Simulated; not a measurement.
**V_F (−1) in a 54-atom cell of LiF (Fm-3m)**

Wanted: the geometry of V_F at charge −1 in LiF (Fm-3m), and the states that it brings. We take a cell of 54 host atoms with 1 F taken out.

Program: an electronic-structure code. Level of theory: plane-wave PAW DFT, PBEsol and HSE06; relaxation and single points of a defect supercell at fixed charge in a uniform background. Results are calculated unless marked as measured.

### 1. Starting point

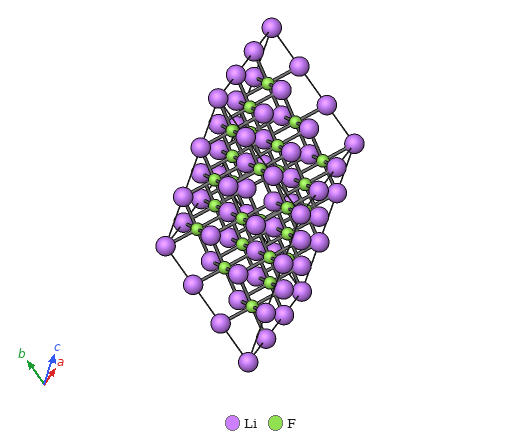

The starting structure, seen from a free direction (lithium purple, fluorine green). Bonds to atoms that aren't drawn are left out. Some periodic images of atoms are drawn too.

The cell holds 53 atoms: 27 Li and 26 F. Cell: a = 8.499 Å, b = 8.499 Å, c = 8.499 Å, α = 60.0°, β = 60.0°, γ = 60.0°. It derives from LiF (space group Fm-3m). Nearest the centre at fractional (0.500, 0.500, 0.500): Li28 at 2.00 Å, Li32 at 2.00 Å, Li44 at 2.00 Å, Li34 at 2.00 Å, Li50 at 2.00 Å, Li46 at 2.00 Å, F12 at 2.83 Å, F16 at 2.83 Å. The cell carries charge −1.

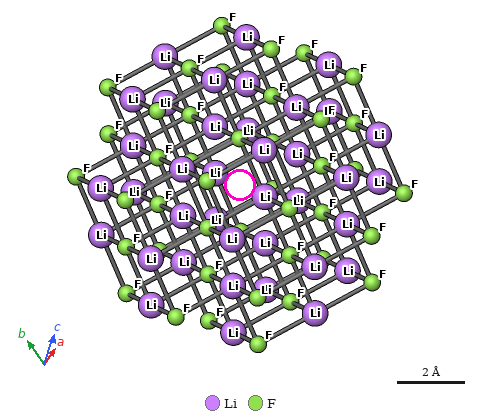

The atoms within 5 Å of the centre. A ring marks the centre wherever it is empty.

Structure file:

```xyz
53
Lattice="0.0000 6.0099 6.0099 6.0099 0.0000 6.0099 6.0099 6.0099 0.0000" Properties=species:S:1:pos:R:3 pbc="T T T"
Li    0.0000    0.0000    0.0000
F     2.0033    2.0033    2.0033
Li    2.0033    2.0033    0.0000
F     4.0066    4.0066    2.0033
Li    4.0066    4.0066    0.0000
F     6.0099    6.0099    2.0033
Li    2.0033    0.0000    2.0033
F     4.0066    2.0033    4.0066
Li    4.0066    2.0033    2.0033
F     6.0099    4.0066    4.0066
Li    6.0099    4.0066    2.0033
F     8.0132    6.0099    4.0066
Li    4.0066    0.0000    4.0066
F     6.0099    2.0033    6.0099
Li    6.0099    2.0033    4.0066
F     8.0132    4.0066    6.0099
Li    8.0132    4.0066    4.0066
F    10.0165    6.0099    6.0099
Li    0.0000    2.0033    2.0033
F     2.0033    4.0066    4.0066
Li    2.0033    4.0066    2.0033
F     4.0066    6.0099    4.0066
Li    4.0066    6.0099    2.0033
F     6.0099    8.0132    4.0066
Li    2.0033    2.0033    4.0066
F     4.0066    4.0066    6.0099
Li    4.0066    4.0066    4.0066
Li    6.0099    6.0099    4.0066
F     8.0132    8.0132    6.0099
Li    4.0066    2.0033    6.0099
F     6.0099    4.0066    8.0132
Li    6.0099    4.0066    6.0099
F     8.0132    6.0099    8.0132
Li    8.0132    6.0099    6.0099
F    10.0165    8.0132    8.0132
Li    0.0000    4.0066    4.0066
F     2.0033    6.0099    6.0099
Li    2.0033    6.0099    4.0066
F     4.0066    8.0132    6.0099
Li    4.0066    8.0132    4.0066
F     6.0099   10.0165    6.0099
Li    2.0033    4.0066    6.0099
F     4.0066    6.0099    8.0132
Li    4.0066    6.0099    6.0099
F     6.0099    8.0132    8.0132
Li    6.0099    8.0132    6.0099
F     8.0132   10.0165    8.0132
Li    4.0066    4.0066    8.0132
F     6.0099    6.0099   10.0165
Li    6.0099    6.0099    8.0132
F     8.0132    8.0132   10.0165
Li    8.0132    8.0132    8.0132
F    10.0165   10.0165   10.0165
```

The host's dielectric constants go in as inputs: 2.09 for the electrons alone, 9.46 with the ions, from a response run on this crystal (DFPT, PBEsol) at that run's own cell.

The cell's shortest repeat is 8.5 Å.

### 2. Geometry, PBEsol

Random displacements of about 0.05 Å break the site symmetry at the start, so that the relaxation can reach a distorted minimum if there is one. Forces are taken at one point at (¼, ¼, ¼). The cell holds 1 electron more than the neutral one, with a uniform background that keeps it neutral on the whole.

Input file qm1.relax/input.yaml:

```yaml
crystal:
  lattice:
    - [0.0, 2.00329385, 2.00329385]
    - [2.00329385, 0.0, 2.00329385]
    - [2.00329385, 2.00329385, 0.0]
  atoms:
    - { symbol: Li, position: [0.0, 0.0, 0.0] }
    - { symbol: F, position: [0.5, 0.5, 0.5] }
  supercell: [3, 3, 3]
  defects: [{ vacancy: 27 }]
total_charge: -1
basis:
  ecutwfc: 420
  xc_grid: 2
hamiltonian:
  xc: pbesol
  pseudopotentials: { kind: paw, paw: { folder: soft_1 }, xc_functional: pbe }
kpoints:
  mp_grid: { grid: [1, 1, 1], shift: [0.25, 0.25, 0.25] }
scf:
  occupations: { method: fixed }
  max_iter: 60
output:
  forces: true
  charged_corrections:
    epsilon: 2.09
    static_epsilon: 9.46
    defect_position: [0.5, 0.5, 0.5]
relax:
  f_tol: 0.02
  max_steps: 60
  random_displacement: { amplitude: 0.05, seed: 1402 }
checkpoint:
  write: "../qm1.relax.run"
  compress: false
  write_wavefunctions: true
  write_every: 100000
```

Started as:

```
$ dft run input.yaml --threads 4 --pin off --max-ram 14131MiB --backend cpu --events-out ev --progress --plain --runs-dir out
```

Numbers of over 12 decimals in the logs are rounded to 6 here.

Log:

```text
[... repeated set-up lines and file paths are left out, and long positions are rounded to six places ...]
Engine: dft, aarch64-unknown-linux-gnu
Pseudopotentials: kind: paw
Pseudopotential: Li, paw, valence charge 3, recommended cutoff 420 eV (normal), soft_1/Li.paw
Pseudopotential: F, paw, valence charge 7, recommended cutoff 420 eV (normal), soft_1/F.paw
Functional definition: PBEsol
  exchange = pbesol_x
  correlation = pbesol_c
Crystal: 53 atoms, lattice volume = 434.138 Å³
Basis set: ecut = 420 eV, 8441 PW (Γ), exchange–correlation on 120×120×120 points (8 copies of the dense FFT grid, shifted against one another)
Bands: 185, of which v1, the nominal top of the filled ones, is band 132 counted from 1 (131 counted from 0)
Symmetry: 1 space group operations
k-points: 1
Non-local potential: Li, projectors of the file, l = 0: 3, l = 1: 2, l = 2: 1
Non-local potential: F, projectors of the file, l = 0: 2, l = 1: 2, l = 2: 1
PAW form: soft (Blöchl's): semilocal exchange-correlation on the pseudo side does not see the compensation charge
PAW frozen core: F, regenerated for the run's functional, and the local potential with it (the file was generated under x = pbe(κ = 0.804, μ = 0.219515), c = pbe(β = 0.066725))
PAW one-centre angular grid: Li, 110 points (default); XC on 64 Gauss nodes
PAW one-centre angular grid: F, 110 points (default); XC on 64 Gauss nodes
Initial density: superposition of atomic densities (chi_scale 0.1, normalization cell, long waves kept (reshape's long-wave potential 0.30 eV rms))
Initial wavefunctions: pseudopotential atomic-orbital guess
Functional: x = pbesol(κ = 0.804, μ = 0.123457), c = pbesol(β = 0.046)
SCF iter   1: F=—  HF=-26365.554264 eV  |F-HF|=—  |Δ(HF+E_count)|=         —  Δρ=7.34e-2  dr2=1.92e1  ethr=3.10e-3  ⟨swp⟩=5.0  Hψ=610  notcnv=0  defer=51
preconditioner: auto → Resta (q_TF=auto, 2.511 Å⁻¹)  ε∞=2.8  [insulator: Δε(μ)=4.013 eV  Ē_g=19.276 eV  n_scr=112 (ndim 8)  ℏωp=25.8 eV  f_vac=0.000  ε∞_Penn≈2.8]
SCF iter   2: F=—  HF=-26363.591144 eV  |F-HF|=—  |Δ(HF+E_count)|=    1.96e0  Δρ=3.52e-2  dr2=4.38e0  ethr=3.10e-3  ⟨swp⟩=2.0  Hψ=281  notcnv=0  defer=44
SCF iter   3: F=—  HF=-26363.600863 eV  |F-HF|=—  |Δ(HF+E_count)|=   9.72e-3  Δρ=1.46e-2  dr2=9.67e-1  ethr=1.66e-3  ⟨swp⟩=3.0  Hψ=274  notcnv=0  defer=51
SCF iter   4: F=—  HF=-26363.529084 eV  |F-HF|=—  |Δ(HF+E_count)|=   7.18e-2  Δρ=2.07e-3  dr2=1.56e-2  ethr=3.66e-4  ⟨swp⟩=3.0  Hψ=306  notcnv=0  defer=51
SCF iter   5: F=—  HF=-26363.536482 eV  |F-HF|=—  |Δ(HF+E_count)|=   7.40e-3  Δρ=1.00e-3  dr2=4.08e-3  ethr=5.90e-6  ⟨swp⟩=2.0  Hψ=270  notcnv=0  defer=51
SCF iter   6: F=—  HF=-26363.536362 eV  |F-HF|=—  |Δ(HF+E_count)|=   1.20e-4  Δρ=3.84e-4  dr2=5.49e-4  ethr=1.54e-6  ⟨swp⟩=3.0  Hψ=248  notcnv=0  defer=51
SCF iter   7: F=—  HF=-26363.536244 eV  |F-HF|=—  |Δ(HF+E_count)|=   1.18e-4  Δρ=9.51e-5  dr2=4.83e-5  ethr=2.08e-7  ⟨swp⟩=2.0  Hψ=237  notcnv=0  defer=51
SCF iter   8: F=-26363.536247 eV  HF=-26363.536248 eV  |F-HF|=5.23e-7  |Δ(HF+E_count)|=   4.05e-6  Δρ=2.20e-5  dr2=1.80e-6  ethr=3.79e-9  ⟨swp⟩=4.0  Hψ=454  notcnv=0
SCF 1 converged in 8 iterations: F = -26363.536247 eV  dr2 = 1.80e-6
  greatest PAW one-centre occupation: 1.000 electrons in one spin orbital (limit 2), on the Li atom at site 6 (counted from 0), in its partial waves of l = 0
relax step   1: F+E_penalty+E_count = -26363.53624746 eV  Δ(F+E_penalty+E_count) = +0.000e0 eV  max|allowed force component| = 8.627e-1 eV/Å  Δτ_max = 0.0000 Å  (8 SCF iters, dr2 threshold 1.00e-5 eV, accepted)
[... the SCF cycles and remarks between the steps are left out from here to the last step ...]
relax step   2: F+E_penalty+E_count = -26364.06865527 eV  Δ(F+E_penalty+E_count) = -5.324e-1 eV  max|allowed force component| = 5.122e-1 eV/Å  Δτ_max = 0.0620 Å  (5 SCF iters, dr2 threshold 4.65e-5 eV, accepted)
relax step   3: F+E_penalty+E_count = -26364.35996345 eV  Δ(F+E_penalty+E_count) = -2.913e-1 eV  max|allowed force component| = 1.253e-1 eV/Å  Δτ_max = 0.0841 Å  (6 SCF iters, dr2 threshold 1.64e-5 eV, accepted)
relax step   4: F+E_penalty+E_count = -26364.37830893 eV  Δ(F+E_penalty+E_count) = -1.835e-2 eV  max|allowed force component| = 8.398e-3 eV/Å  Δτ_max = 0.0209 Å  (5 SCF iters, dr2 threshold 9.81e-7 eV, accepted)
iter 1 solved again at ethr=2.20e-10 eV; its pass at ethr=3.10e-3 eV (dr2=5.81e-7 eV) is discarded
SCF iter   1: F=—  HF=-26364.378649 eV  |F-HF|=—  |Δ(HF+E_count)|=         —  Δρ=1.45e-5  dr2=5.83e-7  ethr=2.20e-10  ⟨swp⟩=1.0  Hψ=451  notcnv=0  defer=44
SCF iter   2: F=—  HF=-26364.378309 eV  |F-HF|=—  |Δ(HF+E_count)|=   3.40e-4  Δρ=7.04e-6  dr2=1.78e-7  ethr=2.20e-10  ⟨swp⟩=2.0  Hψ=273  notcnv=0  defer=44
SCF iter   3: F=-26364.378309 eV  HF=-26364.378309 eV  |F-HF|=8.25e-9  |Δ(HF+E_count)|=   8.70e-8  Δρ=3.48e-6  dr2=4.89e-8  ethr=3.79e-11  ⟨swp⟩=3.0  Hψ=453  notcnv=0
SCF 5 converged in 3 iterations: F = -26364.378309 eV  dr2 = 4.89e-8
relax step   5: F+E_penalty+E_count = -26364.37830905 eV  Δ(F+E_penalty+E_count) = -1.197e-7 eV  max|allowed force component| = 8.436e-3 eV/Å  Δτ_max = 0.0000 Å  (3 SCF iters, accepted)
NSCF: frozen V_eff on 1 k-points
the band table was solved once a step of the walk had ended and its energy, with any forces and stress, was formed, with the checks that follow a solve (894 applications of the Hamiltonian). They found nothing against the state; [...]
SCF converged after 3 iterations
Free energy (F): -26364.378309 eV
Harris-Foulkes:  -26364.378309 eV  (|F-HF|=8.25e-9)
Internal energy: -26364.378309 eV  (E = F + TS)
E sigma→0 (E₀):  -26364.378309 eV
Fermi energy:    7.704442 eV
--- Per-component energies (eV) ---
  E_band       = -3151.164106
  E_kinetic    = 5638.048245
  E_local      = -17498.509402  (includes V_loc(G=0)·N_el)
  E_nonlocal   = 1754.885200
  E_hartree    = 6100.834894
  E_xc         = -2248.843497
  E_vxc        = -2905.478952  (∫ρ·V_xc dr)
  E_paw        = -5767.695495  (= ΣΔE_a)
  E_vpaw       = -2341.793610  (= ΣTr[D̂ρ^β])
  E_aug_tail   = 0.025660  (compensation charges beyond the density's cutoff)
  E_ewald      = -14344.227423
  E_core_change = 1.103509  (= ΣΔE_core)
  E_smearing   = -0.000000  (= −TS)
  E_closure    = 0.000000  (closes the sum)
  E_deformation_potential = -15.574763  (in the stress; not in F)
  Σ components = -26364.378309   (vs F -26364.378309, Δ=0.00e0)
--- Forces (eV/Å), atoms counted from 1 ---
  atom   1  Li    -0.00162622    -0.00113427    -0.00169651
  atom   2  F     -0.00155276    -0.00175309    -0.00031382
  [... 7 atoms left out ...]
  atom  10  F      0.00309074    -0.00034411     0.00028009
  [... 1 atom left out ...]
  atom  12  F     -0.00526422    -0.00143860     0.00141796
  [... 11 atoms left out ...]
  atom  24  F     -0.00429758     0.00280444    -0.00318427
  [... 3 atoms left out ...]
  atom  28  Li    -0.00176542    -0.00090535    -0.00262346
  [... 2 atoms left out ...]
  atom  31  F     -0.00225858    -0.00251061     0.00033831
  atom  32  Li    -0.00085749    -0.00326580    -0.00054714
  [... 1 atom left out ...]
  atom  34  Li     0.00230901     0.00137661     0.00551683
  [... 9 atoms left out ...]
  atom  44  Li    -0.00400293    -0.00100933     0.00034597
  [... 1 atom left out ...]
  atom  46  Li     0.00177524     0.00370821     0.00017071
  [... 3 atoms left out ...]
  atom  50  Li     0.00311165     0.00056936     0.00436779
  [... 3 atoms left out ...]
  max |Σ_I F_I| component: 9.54e-5 eV/Å
--- Charged-cell corrections in eV (Makov–Payne, q = -1.000 e, ε = 9.460) ---
  F (periodic)     = -26364.378309  (uncorrected; the corrections below are reported, never added to it)
  E_corr1          = +0.290309  (monopole, q²α_M/2εL)
  F Makov-Payne    = -26364.088000  (F + E_corr1; no measured alignment; for a localised charge, not one spread in a band: unchecked)
  no potential alignment in this run, which stands beside a crystal: run the host's input off dft write-host-input, and read the two finished runs by dft place-levels (neither reads a slab, a wire or a sheet, whose cell leaves a vacuum)
--- Band table (eV) ---
  k-point 0: bands = ["-39.5526", "-39.4897", "-39.4781", "-39.4643", [... 177 left out ...] "18.1494", "18.2006", "18.5227", "18.7547"]
--- Relaxed structure (5 steps of the walk, 5 accepted, 0 SCFs on fresh bases) ---
  F+E_penalty+E_count = -26364.37830905 eV   max|allowed force component| = 8.436e-3 eV/Å
  atoms:
    - { symbol: Li, position: [0.000347, 0.000221, 0.000296] }
    - { symbol: F, position: [0.166888, 0.166704, 0.166888] }
    [... 7 atoms left out ...]
    - { symbol: F, position: [0.159626, 0.499940, 0.500059] }
    [... 1 atom left out ...]
    - { symbol: F, position: [0.159225, 0.500256, 0.841320] }
    [... 11 atoms left out ...]
    - { symbol: F, position: [0.500202, 0.159397, 0.841200] }
    [... 3 atoms left out ...]
    - { symbol: Li, position: [0.340274, 0.340251, 0.659911] }
    [... 2 atoms left out ...]
    - { symbol: F, position: [0.500334, 0.841012, 0.159489] }
    - { symbol: Li, position: [0.340330, 0.659702, 0.340428] }
    [... 1 atom left out ...]
    - { symbol: Li, position: [0.340550, 0.659969, 0.660431] }
    [... 9 atoms left out ...]
    - { symbol: Li, position: [0.659765, 0.340181, 0.340441] }
    [... 1 atom left out ...]
    - { symbol: Li, position: [0.660202, 0.340568, 0.660250] }
    [... 3 atoms left out ...]
    - { symbol: Li, position: [0.660190, 0.659913, 0.340842] }
    [... 3 atoms left out ...]
```

It took 18 s on 4 threads of Arm Neoverse V1, shared host; peak memory 0.77 GiB.

Relaxation path:

| step | energy less that of the first step (eV) | largest force component (eV/Å) |
| --- | --- | --- |
| 1 | 0.0000 | 0.8627 |
| 2 | -0.5324 | 0.5122 |
| 3 | -0.8237 | 0.1253 |
| 4 | -0.8421 | 0.0084 |
| 5 | -0.8421 | 0.0084 |

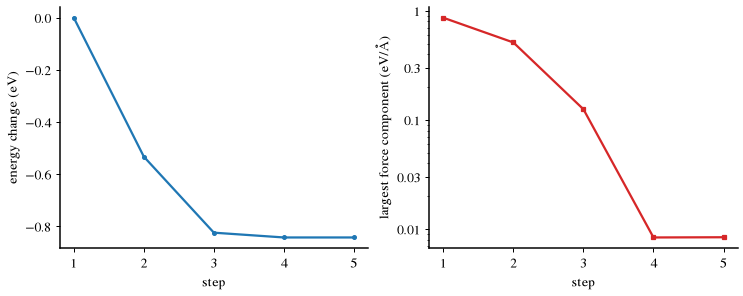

Energy and largest force along the relaxation.

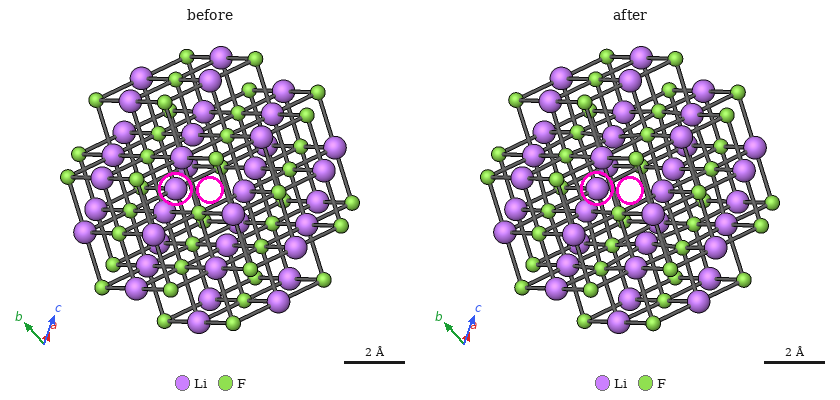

Before and after: the atoms that start within 5 Å of the centre. Li50, which moves most, is ringed if it is among them. A ring with no atom in it marks the empty centre.

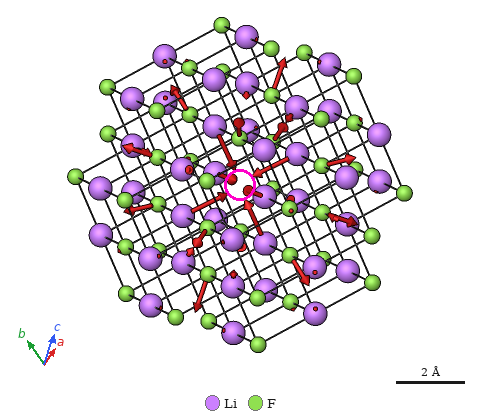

Displacements in the relaxation from the typed sites near the centre, exaggerated, the mean shift taken out; the longest in the cell stands for 0.08 Å. A ring marks the centre wherever it is empty.

The atoms that moved most (Å, from the sites as typed, ahead of the random displacement, the mean shift of all atoms taken out):

| atom | dx | dy | dz | length |
| --- | --- | --- | --- | --- |
| Li50 | 0.002 | 0.003 | -0.082 | 0.082 |
| Li44 | 0.081 | -0.002 | -0.003 | 0.081 |
| Li32 | -0.002 | 0.081 | -0.002 | 0.081 |
| Li46 | 0.002 | -0.081 | 0.002 | 0.081 |
| Li28 | -0.002 | -0.003 | 0.081 | 0.081 |
| Li34 | -0.081 | 0.002 | 0.001 | 0.081 |
| F12 | 0.047 | 0.000 | -0.046 | 0.065 |
| F39 | -0.047 | 0.046 | 0.000 | 0.065 |

The largest force component ends at 0.0084 eV/Å, within the tolerance of 0.02 eV/Å. The energy fell by 0.84 eV, counted from the randomly displaced start.

Neighbours of the ideal centre at the end:

| atom | distance (Å) |
| --- | --- |
| Li32 | 1.919 |
| Li44 | 1.919 |
| Li28 | 1.920 |
| Li50 | 1.924 |
| Li34 | 1.926 |
| Li46 | 1.926 |
| F26 | 2.893 |
| F10 | 2.893 |
| F22 | 2.893 |
| F31 | 2.896 |
| F16 | 2.897 |
| F24 | 2.897 |
| F43 | 2.898 |
| F12 | 2.899 |
| F39 | 2.899 |
| F33 | 2.900 |

(Part 1 of 2 ends here.)

[Logs are printed without paths, hosts, clocks, repeated set-up lines and the standing remarks that a program may print on its own settings, such as how far it seeks lower states.]

[Hosts, paths, dates, database ids (printed as entryN), source tags and the programs' standing remarks are cut or masked in the printed files.]

[A defect's name tells the site on which it was built; relaxed atoms can leave that site.]

[For some hosts the program warned that the k-mesh of the response run may be too coarse for force constants and the static dielectric constant; such warnings are not shown here.]
